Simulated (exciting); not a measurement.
Consider GaN, space group P6_3mc.

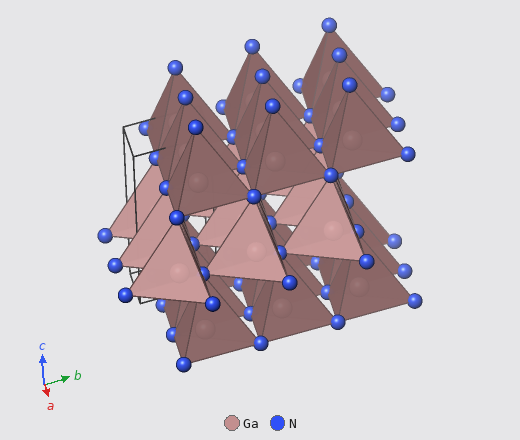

The structure (gallium pink, nitrogen blue). 3×3×1 cells are drawn. Some periodic images of atoms are drawn too.

```
Ga N
1.0
     3.18000    0.00000    0.00000
    -1.59000    2.75396    0.00000
     0.00000    0.00000    5.16600
Ga N
2 2
Direct
  0.66667 0.33333 0.50000
  0.33333 0.66667 0.00000
  0.66667 0.33333 0.87500
  0.33333 0.66667 0.37500
```

Absorber: atom 1, with 4 N at 1.94 Å (tetrahedral, site symmetry 3m). Method: exciting, all-electron LAPW+lo, LDA, exchange and screened direct term (singlet BSE), 5×5×3 shifted k points, 18 conduction bands, |G+q| up to 3 bohr⁻¹, full RPA screening with nempty = 40, Lorentzian half width 0.91 eV.

The database entry behind the starting cell differs from later determinations by our own check (about 0.3 % short, ideal inner coordinate), so it need not match the best structure at ambient conditions.

Question: Predict the Ga K near-edge structure at this level.

Bound core exciton? No bright one: the first bright state (over 5 % of the brightest) lies at 1.33 eV from the Kohn–Sham onset and at 0.42 eV from the lowest bare transition of its own mesh; weaker or dark states reach down to 0.27 eV. Maxima (height): 1.9 eV (0.71) and 6.7 eV (1.00).

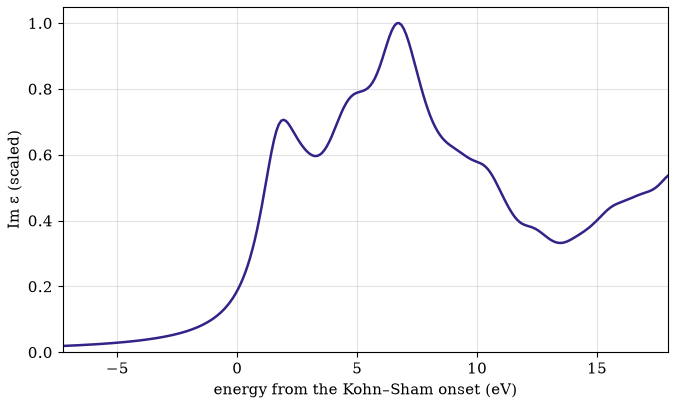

Energy from the Kohn–Sham onset, core level to the lowest empty state found on the meshes used; Im ε in relative units.

Binding energies aren't converged on 75 k points, and fine structure above the first lines is partly noise of the mesh. The kernel cutoff is low for a compact core orbital, so the effect of exchange is a lower bound. The zero comes from the unshifted 6×6×3 ground-state mesh; it is exact only where the band minimum lies on that mesh. The Kohn–Sham onset, 10203 eV, is no photon energy (tabulated edge of the element: 10367 eV): the scale needs a rigid shift. Bands and screening come from semilocal DFT, whose small gap overscreens. Vibrations and energy-dependent lifetimes are left out. The structure is a published determination, not relaxed.

Measured cost of this study's runs, whether or not they are used above (exciting, LDA, LAPW, GaN, 4 atoms), all on 2 MPI ranks of Arm Neoverse V2, shared host:

| run | k-mesh | empty bands | runs | wall time |
| --- | --- | --- | --- | --- |
| SCF | 6×6×3 | – | 2 | 60 to 68 s each |
| core-level BSE | 5×5×3 | 18 | 1 | 18 min |

Each time is that of one step. Some steps read the files of earlier runs, which need not all be listed here.

[Banner, clock and machine lines of the logs are left out without a mark of their own.]

[Logs are printed without paths, hosts, clocks, repeated set-up lines and the standing remarks that a program may print on its own settings, such as how far it seeks lower states.]

[Hosts, paths, dates, database ids (printed as entryN), source tags and the programs' standing remarks are cut or masked in the printed files.]
